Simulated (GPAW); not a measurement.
**Optical spectrum of MoSe2, level by level**

Aim: to see which settings the spectrum of MoSe2 depends on, and what each costs. The cell comes from an older database entry, whose edges can differ from later determinations, mostly by under a per cent.

Program: GPAW 26.7.0. Level of theory: DFT, PBE, plane-wave PAW (GPAW data sets), scalar-relativistic, RPA, optical limit. Results are calculated unless marked as measured.

The database entry behind the starting cell has ideal inner coordinates that were not refined, so it need not match the best structure at ambient conditions.

## (1) Set-up

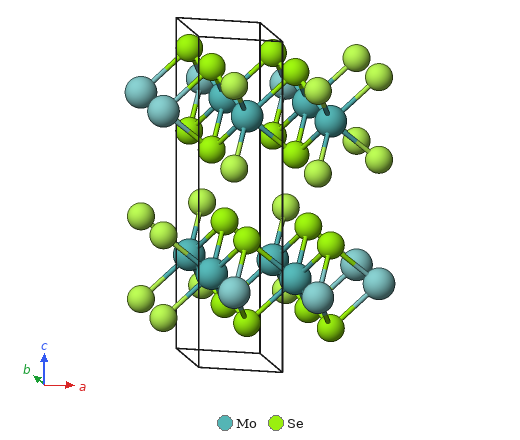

The cell as given, slightly off an axis (molybdenum teal, selenium green). 2×2×1 cells are drawn. Some periodic images of atoms are drawn too.

As a file:

```cif
data_structure
_symmetry_space_group_name_H-M 'P6_3/mmc'
_symmetry_Int_Tables_number 194
_cell_length_a 3.2880
_cell_length_b 3.2880
_cell_length_c 12.9000
_cell_angle_alpha 90.000
_cell_angle_beta 90.000
_cell_angle_gamma 120.000
_cell_volume 120.78
loop_
_atom_site_label
_atom_site_type_symbol
_atom_site_symmetry_multiplicity
_atom_site_Wyckoff_symbol
_atom_site_fract_x
_atom_site_fract_y
_atom_site_fract_z
_atom_site_occupancy
Mo1 Mo 2 c 0.66667 0.33333 0.75000 1
Se1 Se 4 f 0.66667 0.33333 0.37500 1
```

## (2) Dielectric function, RPA

Transitions between filled and empty bands, summed over the zone, give the optical response, so mesh, band count and broadening shape it.

The induced potential is part of this response.

File df.py:

```python
from gpaw.response.df import DielectricFunction

df = DielectricFunction('full.gpw', frequencies={'type': 'nonlinear', 'domega0': 0.03, 'omega2': 8},
                        ecut=70,
                        eta=0.12,
                        nbands=90,
                        txt='df.txt')
for direction in ['x', 'z']:
    df.get_dielectric_function(xc='RPA', direction=direction, filename=f'df_{direction}.csv')
```

On the command line:

```bash
$ OMP_NUM_THREADS=1 python df.py
```

Numbers of over 12 decimals in the logs are rounded to 6 here.

What it wrote:

```text
Using integrator: PointIntegrator
NonLinearFrequencyDescriptor(from 0.000 to 92.916 eV, 534 points)
Nonperiodic BCs:  [False False False]
Using integrator: PointIntegrator
NonLinearFrequencyDescriptor(from 0.000 to 92.916 eV, 534 points)
Nonperiodic BCs:  [False False False]

Calculating chi0 body with:
    Ground state adapter containing:
    Number of spins: 1
    Number of kpoints: 432
    Number of irreducible kpoints: 50
    Number of completely occupied states: 26
    Number of partially occupied states: 26

    Linear response parametrization:
    q_c: [0.0, 0.0, 0.0]
[...]
Calculating chi0 optical extensions with:
    Ground state adapter containing:
    Number of spins: 1
    Number of kpoints: 432
    Number of irreducible kpoints: 50
    Number of completely occupied states: 26
    Number of partially occupied states: 26

    Linear response parametrization:
    Number of frequency points: 534
    Planewave cutoff: 70.0
    Number of bands: 90
    Number of planewaves: 149
    Broadening (eta): 0.12
Integrating chi0 head and wings.

Symmetries of q_c:
    Direct symmetries (Uq -> q): 12
    Indirect symmetries (TUq -> q): 0
In total 12 allowed symmetries.

50 groups of equivalent kpoints. 88.425926% reduction.

Integral kind: spectral function wings
```

The job ended after 2.7 min (1 thread of Arm Neoverse N1, shared host; peak memory 0.82 GiB).

This step gave:

| Property | Result |
| --- | --- |
| electronic dielectric constant ε∞, mean over x, y and z (by symmetry where fewer were run) | 12.08 |
| main peak of Im epsilon, first axis | 2.800 eV |

The Im ε has structure finer than the step of the table below, so its rows give means over 0.5 eV, whole bins alone (the curve runs from 0 to 14.0 eV). Peaks (eV: height): E ∥ x 2.82: 22.8; E ∥ z 2.47: 7.00, 7.38: 5.66, 9.48: 7.55.

Values under the direct gap are tails of Lorentzian lines. Table of Im ε by photon energy; means over each step:

```
photon energy (eV)  E ∥ x   E ∥ z
               0.5  0.213  0.0444
               1.0  0.731   0.112
               1.5   3.33   0.288
               2.0   8.01    1.82
               2.5   17.9    5.65
               3.0   20.8    4.36
               3.5   16.0    3.51
               4.0   14.2    3.26
               4.5   12.2    2.54
               5.0   9.69    2.72
               5.5   7.84    2.67
               6.0   7.11    3.08
               6.5   5.61    3.16
               7.0   3.94    4.11
               7.5   3.19    5.27
               8.0   2.26    3.91
               8.5   2.54    4.54
               9.0   3.07    6.59
               9.5   4.00    7.09
              10.0   4.28    5.91
              10.5   3.97    5.61
              11.0   3.86    5.28
              11.5   2.85    4.55
              12.0   2.46    3.52
              12.5   2.07    2.81
              13.0   2.18    2.12
              13.5   1.59    1.71
```

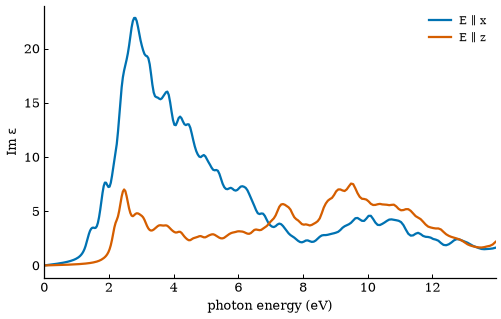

Im ε against photon energy.

## (3) ALDA kernel with scissors of 2 eV

The adiabatic LDA kernel adds short-range exchange and correlation to the response; in crystals it binds no excitons.

This step: DFT, PBE, plane-wave PAW (GPAW data sets), scalar-relativistic, linear-response TDDFT with the ALDA kernel, optical limit (GPAW 26.7.0).

Changes to df.py since step 2:

```diff
@@ -6,4 +6,5 @@
                         nbands=90,
+                        eshift=2,
                         txt='df.txt')
 for direction in ['x', 'z']:
-    df.get_dielectric_function(xc='RPA', direction=direction, filename=f'df_{direction}.csv')
+    df.get_dielectric_function(xc='ALDA', direction=direction, filename=f'df_{direction}.csv')
```

On the command line:

```bash
$ OMP_NUM_THREADS=1 python df.py
```

What it wrote:

```text
Using integrator: PointIntegrator
NonLinearFrequencyDescriptor(from 0.000 to 92.916 eV, 534 points)
Nonperiodic BCs:  [False False False]
Using integrator: PointIntegrator
NonLinearFrequencyDescriptor(from 0.000 to 92.916 eV, 534 points)
Nonperiodic BCs:  [False False False]

Calculating chi0 body with:
    Ground state adapter containing:
    Number of spins: 1
    Number of kpoints: 432
    Number of irreducible kpoints: 50
    Number of completely occupied states: 26
    Number of partially occupied states: 26

    Linear response parametrization:
    q_c: [0.0, 0.0, 0.0]
[...]
Calculating chi0 optical extensions with:
    Ground state adapter containing:
    Number of spins: 1
    Number of kpoints: 432
    Number of irreducible kpoints: 50
    Number of completely occupied states: 26
    Number of partially occupied states: 26

    Linear response parametrization:
    Number of frequency points: 534
    Planewave cutoff: 70.0
    Number of bands: 90
    Number of planewaves: 149
    Broadening (eta): 0.12
Integrating chi0 head and wings.

Symmetries of q_c:
    Direct symmetries (Uq -> q): 12
    Indirect symmetries (TUq -> q): 0
In total 12 allowed symmetries.

50 groups of equivalent kpoints. 88.425926% reduction.

Integral kind: spectral function wings
```

Wall time 3.5 min (1 thread); peak memory 1.8 GiB.

This step gave:

* electronic dielectric constant ε∞, mean over x, y and z (by symmetry where fewer were run): 8.532
* main peak of Im epsilon, first axis: 4.774 eV

The runs together, line E ∥ x. Table of Im ε, E ∥ x by photon energy; read off at these points:

```
photon energy (eV)  base run  ALDA kernel with scissors of 2 eV
              0.00         0                                  0
              0.50     0.206                             0.0369
              1.00     0.639                             0.0789
              1.50      3.48                              0.134
              2.00      7.25                              0.216
              2.50      18.4                              0.368
              2.82      22.8                              0.569
              3.00      20.5                              0.797
              3.50      15.5                               3.87
              4.00      13.2                               8.06
              4.50      12.8                               19.7
              4.79      10.0                               23.8
              5.00      9.95                               20.5
              5.50      7.67                               15.3
              6.00      7.06                               13.5
              6.50      5.45                               13.3
              7.00      3.67                               10.4
              7.50      3.15                               7.96
              8.00      2.17                               7.24
              8.50      2.60                               5.27
              9.00      3.01                               3.67
              9.50      3.99                               3.05
             10.00      4.48                               2.16
             10.10      4.56                               2.30
             10.50      3.92                               2.68
             11.00      4.04                               3.20
             11.50      2.95                               4.26
             12.00      2.48                               4.72
             12.50      1.95                               4.11
             13.00      2.21                               4.16
             13.50      1.53                               3.04
```

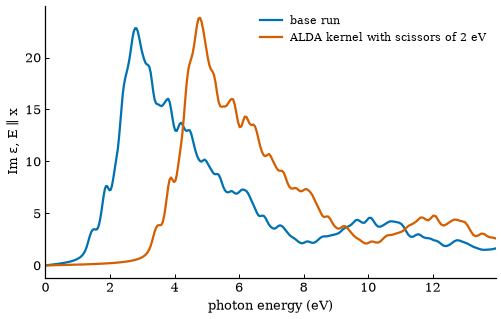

Im ε, E ∥ x against photon energy.

ε∞ goes from 12.1 to 8.53 and the main peak goes from 2.80 to 4.77 eV, at 1.3 times the base run's time. Kernel and scissors change together here, so their effects are mixed.

## (4) Outcome

| Item | Value |
| --- | --- |
| electronic dielectric constant ε∞, mean over x, y and z (by symmetry where fewer were run) (RPA) | 12.1 |
| main peak of Im epsilon, first axis | 2.80 eV |

ε∞ moves in “ALDA kernel with scissors of 2 eV” (-29 %). Local fields change the static value along x from 15.75 to 14.82 (-6 %). In the base spectrum excitons and phonon-assisted transitions are missing; PBE gaps are as a rule too small, which pulls the onset down and ε∞ up. The sum runs over mesh points, so small or evenly spaced maxima can still be ripples of the mesh. In this version of GPAW the matrix elements of the optical limit are incomplete, which can lower ε − 1 by up to a tenth where first-row anions or d states rule, and shift it by more in d metals.

[Machine, clock and banner lines and Python warnings are left out of the logs.]

[Logs are printed without paths, hosts, clocks, repeated set-up lines and the standing remarks that a program may print on its own settings, such as how far it seeks lower states.]

[Hosts, paths, dates, database ids (printed as entryN), source tags and the programs' standing remarks are cut or masked in the printed files.]
